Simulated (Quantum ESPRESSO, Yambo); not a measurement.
# WO3 (P4/nmm): Bethe-Salpeter spectra with Yambo, part 3 of 4

Aim: follow the lowest exciton of WO3 (P4/nmm) as the mesh is refined.

Quantum ESPRESSO 7.5 and Yambo 5.3.0; PBEsol and many-body steps on it, plane waves. Known limits of the many-body steps: not at the basis limit; no spin-orbit coupling; coarse k mesh; bindings not settled in the k mesh.

So far. Step 11 (Finite momentum (q 3)): The lowest state lies at 1.038 eV.

The database entry behind the starting cell lists a temperature of 1200 K, so it need not match the best structure at ambient conditions.

## 12. RPA with local fields (no direct term)

Level of this step: Bethe-Salpeter equation on PBEsol with a scissors shift, plane waves, norm-conserving pseudopotentials (Yambo).

The input, bse10.in:

```
optics
bss
bse
em1s
dipoles
rim_cut
RandQpts= 1000000
RandGvec= 1 RL
Chimod= "HARTREE"
BSKmod= "HARTREE"
BSEmod= "resonant"
BSSmod= "h"
BSENGexx= 30 Ry
BSENGBlk= 6 Ry
% BSEQptR
 1 | 1 |
%
% BSEBands
 17 | 40 |
%
% BEnRange
 0 | 7 | eV
%
% BDmRange
 0.1 | 0.1 | eV
%
BEnSteps= 141
% BLongDir
 1 | 0 | 0 |
%
% BndsRnXs
 1 | 107 |
%
NGsBlkXs= 6 Ry
% LongDrXs
 1 | 1 | 1 |
%
% KfnQP_E
 1.128 | 1.0 | 1.0 |
%
BSHayTrs= -0.02
```

Command:

```
$ OMP_NUM_THREADS=1 mpirun -n 4 yambo -F bse10.in -J bse10,bse3_W -C bse10 > bse10.log
```

Output:

```text
 Yambo, version 5.3.0

 [02] CORE Variables Setup
 =========================

  [... cell, symmetries and grids as in the set-up ...]

  [02.05] Energies & Occupations
  ==============================

  [X] === General ===
  [X] Electronic Temperature                        :  0.000000  0.000000 [eV K]
  [X] Bosonic    Temperature                        :  0.000000  0.000000 [eV K]
  [X] Finite Temperature mode                       : no
  [X] El. density                                   :  0.57836E+24 [cm-3]
[...]
[08.02] BSE solver(s) @q1
  =========================

  [08.03] Haydock Solver in the optics basis @q1 using the hermitian scheme
  =========================================================================

  Accuracy (requested)      : -0.020000 [o/o]

  [WARNING] [EPS_extend] Possible inaccuracy in the EPS prolungation

  [WARNING] [EPS_extend] Possible inaccuracy in the EPS prolungation

  [WARNING] [EPS_extend] Possible inaccuracy in the EPS prolungation

[...]
[WARNING] [EPS_extend] Possible inaccuracy in the EPS prolungation

  [WARNING] [EPS_extend] Possible inaccuracy in the EPS prolungation
  Iterations                :   92

 [11] Game Over & Game summary
```

On 4 MPI ranks of Arm Neoverse V1, shared host.

Numbers from this step:

```yaml
transitions_in_the_window: 2048
direct_gap_of_the_transition_levels: 1.722 eV
```

The ε₂ has structure finer than the step of the table below, so its rows give means over 0.5 eV, whole bins alone (the curve runs from 0 to 7 eV). Peaks (eV: height): BSE 2.95: 75.8, 5.45: 14.9; no electron-hole interaction 2.90: 80.7, 5.30: 17.1.

Field along x; broadening 0.1 eV; transition window only. Limits: finite bands, cutoff and mesh; no spin-orbit coupling; coarse k mesh. ε₂ against photon energy; means over each step:

```tsv
photon energy (eV)	BSE	no electron-hole interaction
0.5	0.188	0.201
1.0	0.289	0.314
1.5	0.537	0.592
2.0	1.67	1.88
2.5	7.53	9.96
3.0	37.1	37.4
3.5	3.99	3.82
4.0	7.10	7.72
4.5	4.16	4.39
5.0	4.98	6.24
5.5	13.3	13.5
6.0	7.27	6.37
6.5	6.43	4.83
```

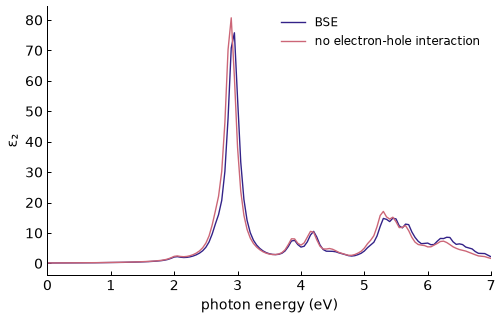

ε₂ against photon energy.

## 13. Bands beyond the database

The input, bse11.in:

```
optics
bss
bse
em1s
dipoles
rim_cut
RandQpts= 1000000
RandGvec= 1 RL
Chimod= "HARTREE"
BSKmod= "SEX"
BSEmod= "resonant"
BSSmod= "d"
BSENGexx= 30 Ry
BSENGBlk= 6 Ry
% BSEQptR
 1 | 1 |
%
% BSEBands
 32 | 215 |
%
% BEnRange
 0 | 5 | eV
%
% BDmRange
 0.1 | 0.1 | eV
%
BEnSteps= 101
% BLongDir
 1 | 0 | 0 |
%
% BndsRnXs
 1 | 107 |
%
NGsBlkXs= 6 Ry
% LongDrXs
 1 | 1 | 1 |
%
% KfnQP_E
 1.128 | 1.0 | 1.0 |
%
WRbsWF
```

Command:

```
$ OMP_NUM_THREADS=1 mpirun -n 4 yambo -F bse11.in -J bse11,bse3_W -C bse11 > bse11.log
```

Output:

```text
 Yambo, version 5.3.0

 [02] CORE Variables Setup
 =========================

  [... cell, symmetries and grids as in the set-up ...]

  [02.05] Energies & Occupations
  ==============================

  [X] === General ===
  [X] Electronic Temperature                        :  0.000000  0.000000 [eV K]
  [X] Bosonic    Temperature                        :  0.000000  0.000000 [eV K]
  [X] Finite Temperature mode                       : no
  [X] El. density                                   :  0.57836E+24 [cm-3]
  [X] Fermi Level                                   :  6.019309 [eV]

  [X] === Gaps and Widths ===
  [X] Conduction Band Min                           :  0.585794 [eV]
  [X] Valence Band Max                              :  0.000000 [eV]
  [X] Filled Bands                                  :   32
  [X] Empty Bands                                   :   33  195
  [X] Direct Gap                                    :  0.593576 [eV]
  [X] Direct Gap localized at k                     :  1
  [X] Indirect Gap                                  :  0.585794 [eV]
  [X] Indirect Gap between kpts                     :  3  1
  [X] Last valence band width                       :  1.413550 [eV]
  [X] 1st conduction band width                     :  3.319761 [eV]

 [03] Transferred momenta grid and indexing
 ==========================================

 IBZ Q-points                                      :   9
 BZ  Q-points                                      :  16

 K/Q-points units:
 rlu = crystal or reduced units; cc = cartesian coordinates; iku = interal k-units

 Q [1]          [rlu]:  0.000000  0.000000  0.000000
 Q [2]          [rlu]:  0.000000  0.000000  0.250000
 Q [3]          [rlu]:  0.000000  0.000000 -0.500000
[...]
-5.697952 -4.109882 -4.109882 -3.306630 -2.944853 -2.944853 -2.720244 -2.720244
[...]
Eqp @ K [2]
[...]
Eqp @ K [3]
[...]
Eqp @ K [4]
[...]
Eqp @ K [5]
[...]
[... 3 further k-points ...]
  Eqp @ K [9]
[...]
15.95143  15.95143  16.11523  16.11523  17.72052  17.72052  18.89979  18.89979
   19.52807  19.52807  20.62294  20.62294  23.42743  23.42743  23.83481  23.83481

 [06] Dipoles
 ============

  [06.01] Setup: observables and procedures
  =========================================

  [WARNING] [r,Vnl^pseudo] included in position and velocity dipoles.

  [WARNING] In case H contains other non local terms, these are neglected

 [07] Static Dielectric Matrix
 =============================

 [08] Bethe Salpeter Equation driver
 ===================================

  [08.01] Bethe Salpeter Equation @q1
  ===================================

   [08.01.01] Transition pre-analysis @q1
   ======================================

   [08.01.02] Transition Groups build-up @q1
   =========================================

   [BSK] Transition groups (total):  18
   [BSK] Size (resonant):  2628
   [BSK]         (total):  2628
   [BSK] N. of matrices :  1

   [08.01.03] Loading Dipoles @q1
   ==============================

   [RD./bse3_W//ndb.dipoles]-------------------------------------------------------
    Brillouin Zone Q/K grids (IBZ/BZ)                :   9  16   9  16
    RL vectors                                       :   9341 [WF]
    Electronic Temperature                           :  0.000000 [K]
    Bosonic    Temperature                           :  0.000000 [K]
    *ERR*DIP band range                              :    1  107
    DIP band range limits                            :   32   33
    DIP e/h energy range                             : -1.000000 -1.000000 [eV]
    RL vectors in the sum                            :   9341

[ERROR] STOP signal received while in[08.01.03] Loading Dipoles @q1
[ERROR] [DIP] Header not correct or missing while reading dipoles
```

Hardware: 4 MPI ranks.

The run stopped with an error.

The program's words: [ERROR] STOP signal received while in[08.01.03] Loading Dipoles @q1 [ERROR] [DIP] Header not correct or missing while reading dipoles

The fault put into this input: bands beyond the database.

## 14. Empty states on the mesh, 4×4×4 mesh, 73 bands

This step: Quantum ESPRESSO 7.5; DFT, PBEsol, plane waves, norm-conserving pseudopotentials.

The input, pw.in:

```
&control
  calculation = 'nscf'
  prefix = 'x'
  outdir = 'o'
  pseudo_dir = 'pseudo'
/
&system
  ibrav = 0
  nat = 8
  ntyp = 2
  ecutwfc = 72.0
  nbnd = 73
  force_symmorphic = .true.
/
&electrons
  conv_thr = 1e-9
  electron_maxstep = 80
  diago_full_acc = .true.
  diago_thr_init = 5e-6
/
ATOMIC_SPECIES
  W 183.84 W.upf
  O 15.999 O.upf
CELL_PARAMETERS angstrom
  5.3031000000 0.0000000000 0.0000000000
  0.0000000000 5.3031000000 0.0000000000
  0.0000000000 0.0000000000 3.9348000000
ATOMIC_POSITIONS crystal
  W 0.5000000000 0.0000000000 0.9345069665
  W 0.0000000000 0.5000000000 0.0654930335
  O 0.2500000000 0.7500000000 0.0000000000
  O 0.7500000000 0.7500000000 0.0000000000
  O 0.7500000000 0.2500000000 0.0000000000
  O 0.2500000000 0.2500000000 0.0000000000
  O 0.5000000000 0.0000000000 0.4894720583
  O 0.0000000000 0.5000000000 0.5105279417
K_POINTS automatic
  4 4 4 0 0 0
```

Command:

```
$ OMP_NUM_THREADS=1 mpirun -n 4 pw.x -nk 4 -in pw.in > pw.out
```

Output:

```text
[banner, memory and clock lines left out]
Program PWSCF v.7.5 starts

     Atomic positions and unit cell read from directory:
     o/x.save/

     Message from routine setup:
     using ibrav=0 with symmetry is DISCOURAGED, use correct ibrav instead

     G-vector sticks info

     bravais-lattice index     =            0
     lattice parameter (alat)  =      10.0214  a.u.
     unit-cell volume          =     746.7563 (a.u.)^3
     number of atoms/cell      =            8
     number of atomic types    =            2
     number of electrons       =        64.00
[...]
0.3214   1.9094   1.9094   2.7127   3.0745   3.0745   3.2991   3.2991
[...]
32.6651

          k = 0.0000 0.0000 0.3369 (  7720 PWs)   bands (ev):

[...]
33.3761

          k = 0.0000 0.0000-0.6739 (  7740 PWs)   bands (ev):

[...]
23.4453  23.4453  25.9706  27.0740  27.0740  27.1291  27.4493  27.9920
    29.5741  30.0427  30.2861  30.9516  30.9516  32.7378  33.2714  33.2715
    33.7080

          k = 0.0000 0.2500 0.0000 (  7687 PWs)   bands (ev):

     [... further k-points ...]

     highest occupied, lowest unoccupied level (ev):     6.0193    6.6051

     XML data file, pseudopotentials, collected wavefunctions
```

Wall time 25 s (4 MPI ranks); peak memory 0.49 GiB; 1.7 min of CPU time.

This step gave:

```
gap                                                           : 0.5858 eV
k of the valence top                                          : 0, 0, -0.5
k of the conduction bottom                                    : 0, 0, 0
least direct gap                                              : 0.5936 eV
k points computed                                             : 18
lowest point of the top converged band, above the valence top : 25.37 eV
```

On this mesh the gap is 0.586 eV.

## 15. Conversion and set-up

This step: Yambo 5.3.0; conversion and set-up on PBEsol, plane waves, norm-conserving pseudopotentials.

Command:

```
$ (cd o/x.save; p2y > p2y.log; mv SAVE ../..); yambo > setup.log
```

Output:

```text
 Yambo, version 5.3.0

 [02] CORE Variables Setup
 =========================

  [02.01] Unit cells
  ==================

  Cell kind             :  Unknown
  Atoms in the cell     :  W  O
  number of W  atoms    :  2
  number of O  atoms    :   6

  List of atomic masses
  Mass of W     :  183.8400
  Mass of O     :  15.99900

  List of atomic coordinates    : [cc]
  W1       :  5.010703  0.000000  6.948708  order 1
  W2       :  0.000000  5.010703  0.486986  order 2
  O1       :  2.505352  7.516055  0.000000  order 3
  O2       :  7.516055  7.516055  0.000000  order 4
[...]
K/Q-points units:
 rlu = crystal or reduced units; cc = cartesian coordinates; iku = interal k-units

 Q [ 1]         [rlu]:  0.000000  0.000000  0.000000
 Q [ 2]         [rlu]:  0.000000  0.000000  0.250000
 Q [ 3]         [rlu]:  0.000000  0.000000 -0.500000
[...]
Q [ 8]         [rlu]:  0.000000 -0.500000  0.250000
 Q [ 9]         [rlu]:  0.000000 -0.500000 -0.500000
 Q [10]         [rlu]:  0.250000  0.250000  0.000000
     [... 6 further rows ...]
 Q [17]         [rlu]: -0.500000 -0.500000  0.250000
 Q [18]         [rlu]: -0.500000 -0.500000 -0.500000

  [03.01] X indexes
  =================

   [03.01.01] Sigma indexes
   ========================

 [06] Game Over & Game summary
```

## 16. k mesh (4×4×4)

This step: Bethe-Salpeter equation on PBEsol with a scissors shift, plane waves, norm-conserving pseudopotentials.

The input, bse13.in:

```
optics
bss
bse
em1s
dipoles
rim_cut
RandQpts= 1000000
RandGvec= 1 RL
Chimod= "HARTREE"
BSKmod= "SEX"
BSEmod= "resonant"
BSSmod= "h"
BSENGexx= 30 Ry
BSENGBlk= 4 Ry
% BSEQptR
 1 | 1 |
%
% BSEBands
 18 | 40 |
%
% BEnRange
 0 | 6 | eV
%
% BDmRange
 0.1 | 0.1 | eV
%
BEnSteps= 121
% BLongDir
 1 | 0 | 0 |
%
% BndsRnXs
 1 | 73 |
%
NGsBlkXs= 4 Ry
% LongDrXs
 1 | 1 | 1 |
%
% KfnQP_E
 1.128 | 1.0 | 1.0 |
%
BSHayTrs= -0.02
```

Command:

```
$ OMP_NUM_THREADS=1 mpirun -n 4 yambo -F bse13.in -J bse13 -C bse13 > bse13.log
```

Output:

```text
 Yambo, version 5.3.0

 [02] CORE Variables Setup
 =========================

  [... cell, symmetries and grids as in the set-up ...]

  [02.05] Energies & Occupations
  ==============================

  [X] === General ===
  [X] Electronic Temperature                        :  0.000000  0.000000 [eV K]
  [X] Bosonic    Temperature                        :  0.000000  0.000000 [eV K]
  [X] Finite Temperature mode                       : no
  [X] El. density                                   :  0.57836E+24 [cm-3]
[...]
============================

   [08.01.07] Haydock Solver in the optics basis @q1 using the hermitian scheme
   ============================================================================

   Accuracy (requested)      : -0.020000 [o/o]

   [WARNING] [EPS_extend] Possible inaccuracy in the EPS prolungation

   [WARNING] [EPS_extend] Possible inaccuracy in the EPS prolungation

   [WARNING] [EPS_extend] Possible inaccuracy in the EPS prolungation

[...]
[WARNING] [EPS_extend] Possible inaccuracy in the EPS prolungation

   [WARNING] [EPS_extend] Possible inaccuracy in the EPS prolungation
   Iterations                :  127

 [11] Game Over & Game summary
```

Numbers from this step:

```
transitions in the window           : 7680
direct gap of the transition levels : 1.722 eV
```

The ε₂ has structure finer than the step of the table below, so its rows give means over 0.25 eV, whole bins alone (the curve runs from 0 to 6 eV). Peaks (eV: height): BSE 2.500: 25.2, 3.750: 21.9, 5.050: 12.0; no electron-hole interaction 2.900: 20.4, 4.150: 16.4, 5.600: 10.7.

Field along x; broadening 0.1 eV; transition window only. Limits: finite bands, cutoff and mesh; no spin-orbit coupling; coarse k mesh; exciton not shown settled in the k mesh. Table of ε₂ by photon energy; means over each step:

```tsv
photon energy (eV)	BSE	no electron-hole interaction
0.25	0.106	0.0701
0.50	0.129	0.0817
0.75	0.160	0.0971
1.00	0.209	0.118
1.25	0.290	0.149
1.50	0.476	0.197
1.75	1.02	0.299
2.00	1.53	0.592
2.25	6.25	0.772
2.50	18.6	2.05
2.75	4.63	9.55
3.00	2.21	11.0
3.25	2.66	2.39
3.50	8.54	1.76
3.75	17.9	3.60
4.00	6.81	9.75
4.25	4.54	11.4
4.50	6.33	4.07
4.75	8.37	3.58
5.00	11.4	4.75
5.25	7.05	7.53
5.50	3.81	9.94
5.75	4.68	8.37
```

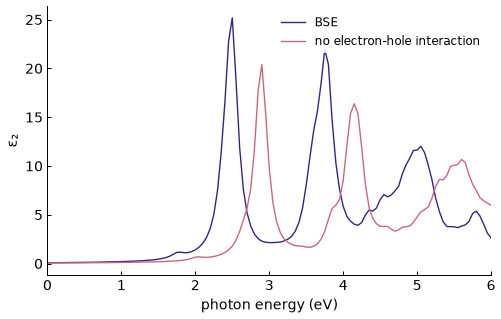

ε₂, plotted against photon energy.

The window of bands is narrower than in the first exciton run, so this row is not like for like with it.

The program warns that the window of bands cuts a degenerate level, which breaks the symmetry of states and spectrum.

## 17. Empty states on the mesh, 4×4×6 mesh, 73 bands

This step: Quantum ESPRESSO 7.5; DFT, PBEsol, plane waves, norm-conserving pseudopotentials.

pw.in: that of step 14 with these lines changed.

```diff
@@ -37,2 +37,2 @@
 K_POINTS automatic
-  4 4 4 0 0 0
+  4 4 6 0 0 0
```

Command:

```
$ OMP_NUM_THREADS=1 mpirun -n 4 pw.x -nk 4 -in pw.in > pw.out
```

Output:

```text
[banner, memory and clock lines left out]
Program PWSCF v.7.5 starts

     Atomic positions and unit cell read from directory:
     o/x.save/

     Message from routine setup:
     using ibrav=0 with symmetry is DISCOURAGED, use correct ibrav instead

     G-vector sticks info

     bravais-lattice index     =            0
     lattice parameter (alat)  =      10.0214  a.u.
     unit-cell volume          =     746.7563 (a.u.)^3
     number of atoms/cell      =            8
     number of atomic types    =            2
     number of electrons       =        64.00
[...]
0.3214   1.9094   1.9094   2.7127   3.0745   3.0745   3.2991   3.2991
[...]
32.6651

          k = 0.0000 0.0000 0.2246 (  7684 PWs)   bands (ev):

[...]
33.3279

          k = 0.0000 0.0000 0.4492 (  7732 PWs)   bands (ev):

[...]
24.2631  24.2631  25.8280  26.3159  27.1872  27.1872  27.8911  27.9949
    28.6744  30.2542  31.3051  31.3051  31.3774  31.6467  33.2666  33.2667
    33.5347

          k = 0.0000 0.0000-0.6739 (  7740 PWs)   bands (ev):

     [... further k-points ...]

     highest occupied, lowest unoccupied level (ev):     6.0193    6.6051

     XML data file, pseudopotentials, collected wavefunctions
```

It took 32 s on 4 MPI ranks; peak memory 0.49 GiB; 2.1 min of CPU time.

This step gave:

- gap: 0.5858 eV
- k of the valence top: 0, 0, -0.5
- k of the conduction bottom: 0, 0, 0
- least direct gap: 0.5936 eV
- k points computed: 24
- lowest point of the top converged band, above the valence top: 25.37 eV

On this mesh the gap is 0.586 eV.

## 18. Conversion and set-up

This step: Yambo 5.3.0; conversion and set-up on PBEsol, plane waves, norm-conserving pseudopotentials.

Command:

```
$ (cd o/x.save; p2y > p2y.log; mv SAVE ../..); yambo > setup.log
```

Output:

```text
 Yambo, version 5.3.0

 [02] CORE Variables Setup
 =========================

  [02.01] Unit cells
  ==================

  Cell kind             :  Unknown
  Atoms in the cell     :  W  O
  number of W  atoms    :  2
  number of O  atoms    :   6

  List of atomic masses
  Mass of W     :  183.8400
  Mass of O     :  15.99900

  List of atomic coordinates    : [cc]
  W1       :  5.010703  0.000000  6.948708  order 1
  W2       :  0.000000  5.010703  0.486986  order 2
  O1       :  2.505352  7.516055  0.000000  order 3
  O2       :  7.516055  7.516055  0.000000  order 4
[...]
K/Q-points units:
 rlu = crystal or reduced units; cc = cartesian coordinates; iku = interal k-units

 Q [ 1]         [rlu]:  0.000000  0.000000  0.000000
 Q [ 2]         [rlu]:  0.000000  0.000000  0.166667
 Q [ 3]         [rlu]:  0.000000  0.000000  0.333333
[...]
Q [ 8]         [rlu]:  0.000000  0.250000 -0.500000
 Q [ 9]         [rlu]:  0.000000 -0.500000  0.000000
 Q [10]         [rlu]:  0.000000 -0.500000  0.166667
     [... 12 further rows ...]
 Q [23]         [rlu]: -0.500000 -0.500000  0.333333
 Q [24]         [rlu]: -0.500000 -0.500000 -0.500000

  [03.01] X indexes
  =================

   [03.01.01] Sigma indexes
   ========================

 [06] Game Over & Game summary
```

[end of part 3 of 4]

[Paths, hosts, dates, memory and timing lines, banners, echoed tables and standing remarks are left out of the program output.]

[Logs are printed without paths, hosts, clocks, repeated set-up lines and the standing remarks that a program may print on its own settings, such as how far it seeks lower states.]

[Runs of the session that timed out or met a known fault of the program may be left out.]

[Hosts, paths, dates, database ids (printed as entryN), source tags and the programs' standing remarks are cut or masked in the printed files.]
